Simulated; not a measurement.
# Cu_i (void) (+1) in a 72-atom cell of AlN (P6_3mc), part 2 of 2

How does the lattice of AlN (P6_3mc) respond to Cu_i (void) at charge +1, and which states lie at the filling edge? The model is a cell of 72 host atoms with 1 Cu put in.

Plane-wave PAW DFT, r2SCAN; relaxation and single points of a defect supercell at fixed charge in a uniform background.

So far: The starting structure; Relaxation, r2SCAN.

## (3) Single point on the relaxed structure

Level of this step: plane-wave PAW DFT, r2SCAN; single point of a charged defect supercell on the structure relaxed with r2SCAN; PAW set soft_1.

The relaxed structure is kept and the sampling changed to a 2×2×2 shifted mesh. This run also reports how far each state near the gap is spread.

The sampling is now a 2×2×2 shifted mesh.

qp1.point/input.yaml

```yaml
crystal:
  checkpoint: "../qp1.relax.run"
  host: checkpoint
total_charge: 1
basis:
  ecutwfc: 500
  xc_grid: 2
hamiltonian:
  xc: r2scan
  pseudopotentials: { kind: paw, paw: { folder: soft_1 } }
kpoints:
  mp_grid: { grid: [2, 2, 2], shift: [0.5, 0.5, 0.5] }
scf:
  occupations: { method: fermi_dirac, width: 0.01 }
  max_iter: 60
output:
  forces: true
  eigenvalues: true
  charged_corrections:
    epsilon: [4.49, 4.49, 4.72]
    static_epsilon: [8.15, 8.15, 9.65]
    defect_position: [0.666667, 0.666667, 0.345]
  eigenstates: { localisation: true }
  populations: true
  band_densities: [{ bands: [v1, v1] }, { bands: [c1, c1] }]
  write_density: true
  write_potential: true
  volumetric_format: npy
  elf: true
checkpoint:
  read: "../qp1.relax.run"
  write: "../qp1.point.run"
  compress: false
  write_wavefunctions: false
  write_every: 100000
```

Started as:

```
> dft run input.yaml --threads 4 --pin off --max-ram 7536MiB --backend cpu --events-out ev --progress --plain --runs-dir out
```

Numbers of over 12 decimals in the logs are rounded to 6 here.

What it wrote:

```text
[...]
crystal.checkpoint: the structure is that of <dir>, a `relax` run, at its step 6: its result, under r2scan at a charge of 1 e; 73 atoms read, 0 with a starting moment; crystal.structure_sha256 for this input is
[...]
Crystal: 73 atoms, lattice volume = 748.907 Å³
Basis set: ecut = 500 eV, 18913 PW (Γ), exchange–correlation on 144×144×150 points (8 copies of the dense FFT grid, shifted against one another)
Bands: 226, of which v1, the nominal top of the filled ones, is band 153 counted from 1 (152 counted from 0)
Symmetry: 1 space group operations
[...]
k-points: 4 of 8 (time reversal used)
[...]
Stability of the state it starts from, as read at its close in the unpolarized treatment: not read negative (Ritz values of 1 − χ₀K, real part plus size of imaginary part, from 0.99 to 1.4, by its mixing steps under no symmetry)
[...]
SCF iter   7: F=-40061.119655 eV  HF=-40061.119655 eV  |F-HF|=1.72e-8  |Δ(HF+E_count)|=   4.97e-8  Δρ=2.85e-6  dr2=5.45e-8  dr2_τ=4.05e-9  ethr=3.27e-11  ⟨swp⟩=13.2  Hψ=6465  notcnv=0
SCF 1 converged in 7 iterations: F = -40061.119655 eV  dr2 = 5.45e-8
[...]
SCF converged after 7 iterations
Free energy (F): -40061.119655 eV
[...]
Internal energy: -40061.119655 eV  (E = F + TS)
E sigma→0 (E₀):  -40061.119655 eV
Fermi energy:    10.114875 eV
[...]
--- Forces (eV/Å), atoms counted from 1 ---
  atom   1  Al     0.02414848    -0.01370109    -0.01775226
  atom   2  Al    -0.02812155     0.01923395    -0.02291098
  [... 30 atoms left out ...]
  atom  33  Al     0.02713539    -0.02523801    -0.03169073
  [... 1 atom left out ...]
  atom  35  N      0.06928201    -0.01016667     0.04002383
  atom  36  N     -0.03626215     0.03257256     0.01610179
  [... 4 atoms left out ...]
  atom  41  Al     0.02624977    -0.01706392    -0.02422286
  [... 1 atom left out ...]
  atom  43  N      0.02444606    -0.01661305     0.02145219
  [... 16 atoms left out ...]
  atom  60  N     -0.04741025     0.02961433     0.02899631
  [... 4 atoms left out ...]
  atom  65  Al     0.02985617    -0.01542722    -0.02904191
  [... 1 atom left out ...]
  atom  67  N      0.04282618    -0.05605843     0.04257524
  atom  68  N     -0.04482705     0.02066836     0.01452746
  [... 4 atoms left out ...]
  atom  73  Cu     0.00026096    -0.00039173    -0.00584067
  max |Σ_I F_I| component: 2.57e-2 eV/Å
[...]
F Makov-Payne    = n/a  (the rows are of the electrons' constant alone; dft place-levels tells what screens the charge)
[...]
--- Band table (eV) ---
[...]
[... further k-points left out ...]
--- Löwdin populations: 73 sites ---
  site symbol       q [e]
     0     Al      1.8472
     1     Al      1.8515
  [... 30 atoms left out ...]
    32     Al      1.9362
  [... 1 atom left out ...]
    34      N      6.0381
    35      N      6.0485
  [... 4 atoms left out ...]
    40     Al      1.9365
  [... 1 atom left out ...]
    42      N      6.0385
  [... 16 atoms left out ...]
    59      N      6.0483
  [... 4 atoms left out ...]
    64     Al      1.9362
  [... 1 atom left out ...]
    66      N      6.0381
    67      N      6.0485
  [... 4 atoms left out ...]
    72     Cu     18.0884
  spilling = 0.008171 (of n_electrons = 306.000000)
--- Band densities, each state counted as filled ---
  window                                       electrons  max residual (eV)  cut levels
  bands: [v1, v1]                               2.000000             3.4e-9           0
  bands: [c1, c1]                               2.000000             9.3e-5           0
```

Wall time 92 s (4 threads of Arm Neoverse V1, shared host); peak memory 4.1 GiB.

Under r2SCAN at a 2×2×2 shifted mesh the largest force component on this structure is 0.07 eV/Å.

From eigenstates.tsv, first k-point; energies on the run's zero. The participation number counts the atoms that a state is spread over, of 73; bands count from 0.

| spin | band | energy (eV) | occupation | participation | largest share on | share |
| --- | --- | --- | --- | --- | --- | --- |
| both | 147 | 6.846 | 2.00 | 32.2 | Cu73 | 0.09 |
| both | 148 | 7.002 | 2.00 | 12.8 | Cu73 | 0.24 |
| both | 149 | 7.065 | 2.00 | 8.9 | Cu73 | 0.29 |
| both | 150 | 7.133 | 2.00 | 15.9 | Cu73 | 0.19 |
| both | 151 | 7.633 | 2.00 | 3.5 | Cu73 | 0.51 |
| both | 152 | 7.736 | 2.00 | 3.8 | Cu73 | 0.49 |
| both | 153 | 12.537 | 0.00 | 13.2 | Cu73 | 0.23 |
| both | 154 | 13.096 | 0.00 | 61.9 | Al58 | 0.03 |
| both | 155 | 13.165 | 0.00 | 61.0 | N43 | 0.03 |
| both | 156 | 13.271 | 0.00 | 64.6 | Al66 | 0.03 |
| both | 157 | 13.411 | 0.00 | 62.4 | Al34 | 0.03 |

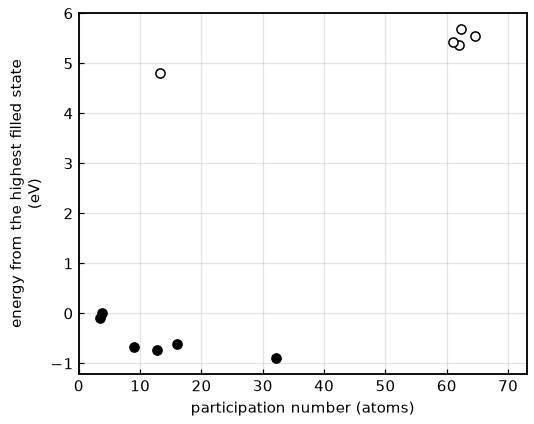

States next to the filling edge at the first k-point: energy against spread. Filled marks are occupied, open marks empty.

Under r2SCAN at the first k-point of a 2×2×2 shifted mesh, the highest filled state is spread over 4 of 73 atoms, and the lowest empty one, 4.80 eV above it, is spread over 13 of 73 atoms.

Valence electrons by atom (Löwdin), nearest atoms first, with the excess over far atoms of the same element, which can also hold differences between inequivalent host sites (the log counts sites from 0):

| atom | distance from the centre (Å) | electrons | excess |
| --- | --- | --- | --- |
| Cu73 | 0.33 | 18.088 | - |
| N43 | 2.07 | 6.038 | -0.025 |
| N35 | 2.08 | 6.038 | -0.025 |
| N67 | 2.08 | 6.038 | -0.026 |
| Al41 | 2.15 | 1.936 | 0.084 |
| Al33 | 2.15 | 1.936 | 0.084 |
| Al65 | 2.15 | 1.936 | 0.084 |
| N36 | 2.38 | 6.049 | -0.015 |

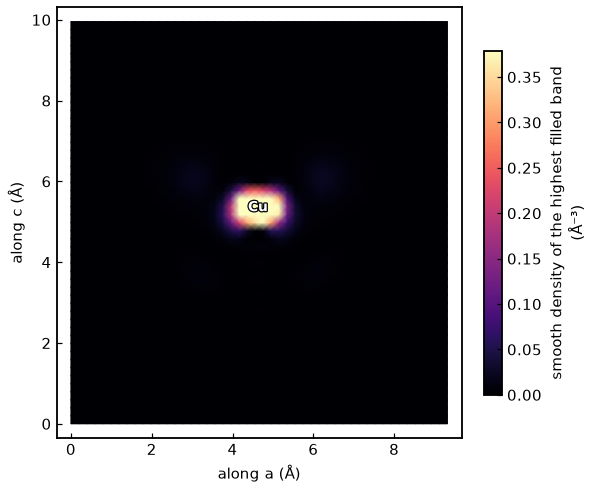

Smooth density of the highest filled band in the ac plane at fractional y = 0.667, through the centre, with atoms of Cu within 0.45 Å of it.

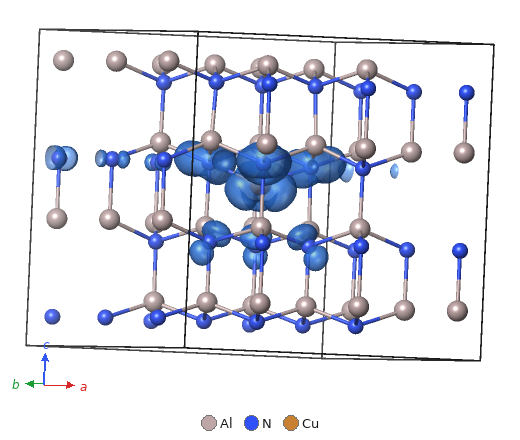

Surface of smooth density of the highest filled band = 0.021 Å⁻³, which holds about 70 % of the integral of its size. Bonds to atoms that aren't drawn are left out.

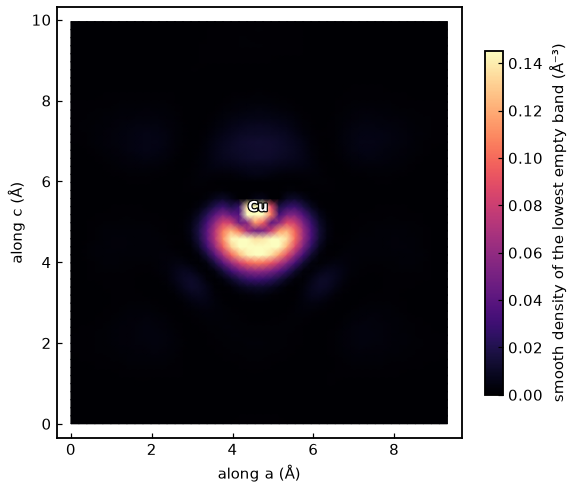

Smooth density of the lowest empty band in the ac plane at fractional y = 0.667, through the centre, with atoms of Cu within 0.45 Å of it.

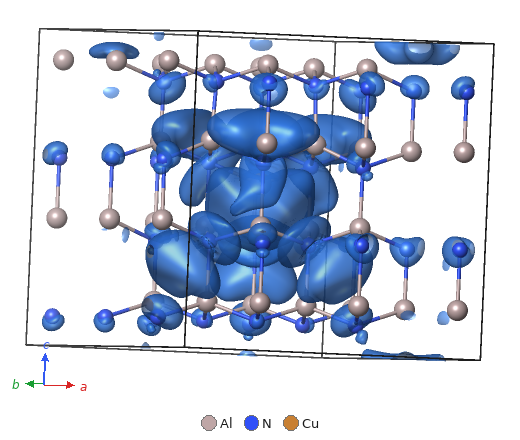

Surface of smooth density of the lowest empty band = 0.0042 Å⁻³, which holds about 70 % of the integral of its size. Bonds to atoms that aren't drawn are left out.

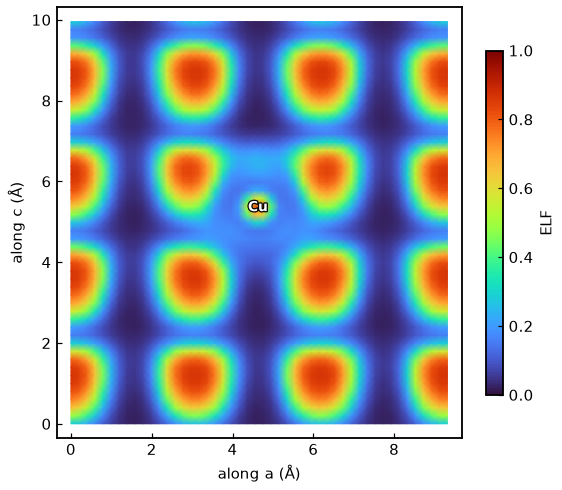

ELF in the ac plane at fractional y = 0.667, through the centre, with atoms of Cu within 0.45 Å of it. It is the smooth field of the valence electrons, not physical close to the nuclei.

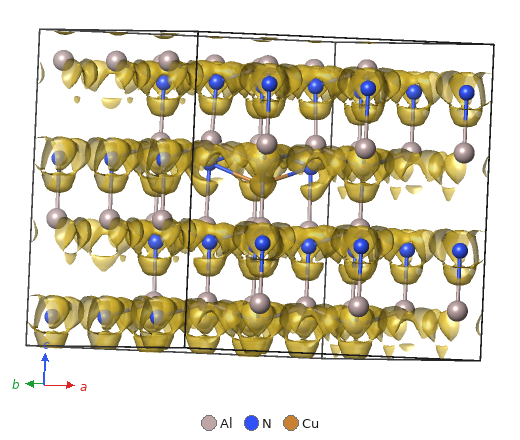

Surface of ELF = 0.82. Bonds to atoms that aren't drawn are left out.

From the caveats of place-levels on the r2SCAN run of this state at a 2×2×2 shifted mesh, each cut to its opening words:

- charge +1: it parts from the run at its places by a charge that spreads by about 1.6 Å along one vector (1.4 Å or more is wide), by its potential at epsilon [4.49, 4.49, [...]
- charge +1: its displacements don't fall off away from the defect: farther atoms stand 0.014 Å off the host's places

## (4) Summary of results

- charge: +1
- total moment: none, the run has no spin polarisation
- energy gained in the first finished relaxation of this state as set up: 4.03 eV, from the start as set up
- largest displacement from the places given at the start: 0.33 Å
- neighbours of Cu73: N 1.95, N 1.95, N 1.95, Al 2.30, Al 2.30, Al 2.30, Al 2.33, Al 2.33, Al 2.33 Å
- highest filled state at the first k-point: spread over 4 of 73 atoms
- lowest empty state at the first k-point: 4.80 eV above it, spread over 13 of 73 atoms

**Reading.** At charge +1 the cell relaxes by 4.03 eV from its start (a figure that depends in part on that start) in its first finished relaxation; after the last one (r2SCAN) atoms stand up to 0.33 Å from the places given at the start; at the first k-point the highest filled state is spread over 4 of 73 atoms and the lowest empty one lies 4.80 eV above it. place-levels (r2SCAN) holds charge +1 at 0 μB, and puts (+2/+1) at -0.08 eV (with band filling) and (+1/0) at 4.31 eV above the valence top, with a gap of 4.88 eV. The energy fell by 4.028 eV from the randomly displaced start; against the sites as typed, Cu73 ends farthest off, by 0.33 Å, once the mean shift is taken out. Against a neutral run at the same places, place-levels reads the difference in charge as wide (1.60 Å where it is widest against the cell, wide from 1.40 Å); the carrier so read can be that of either run. Keep in mind: r2SCAN makes the gap too small and tends to spread out bound carriers.

[Logs are printed without paths, hosts, clocks, repeated set-up lines and the standing remarks that a program may print on its own settings, such as how far it seeks lower states.]

[Hosts, paths, dates, database ids (printed as entryN), source tags and the programs' standing remarks are cut or masked in the printed files.]

[A defect's name tells the site on which it was built; relaxed atoms can leave that site.]

[For some hosts the program warned that the k-mesh of the response run may be too coarse for force constants and the static dielectric constant; such warnings are not shown here.]
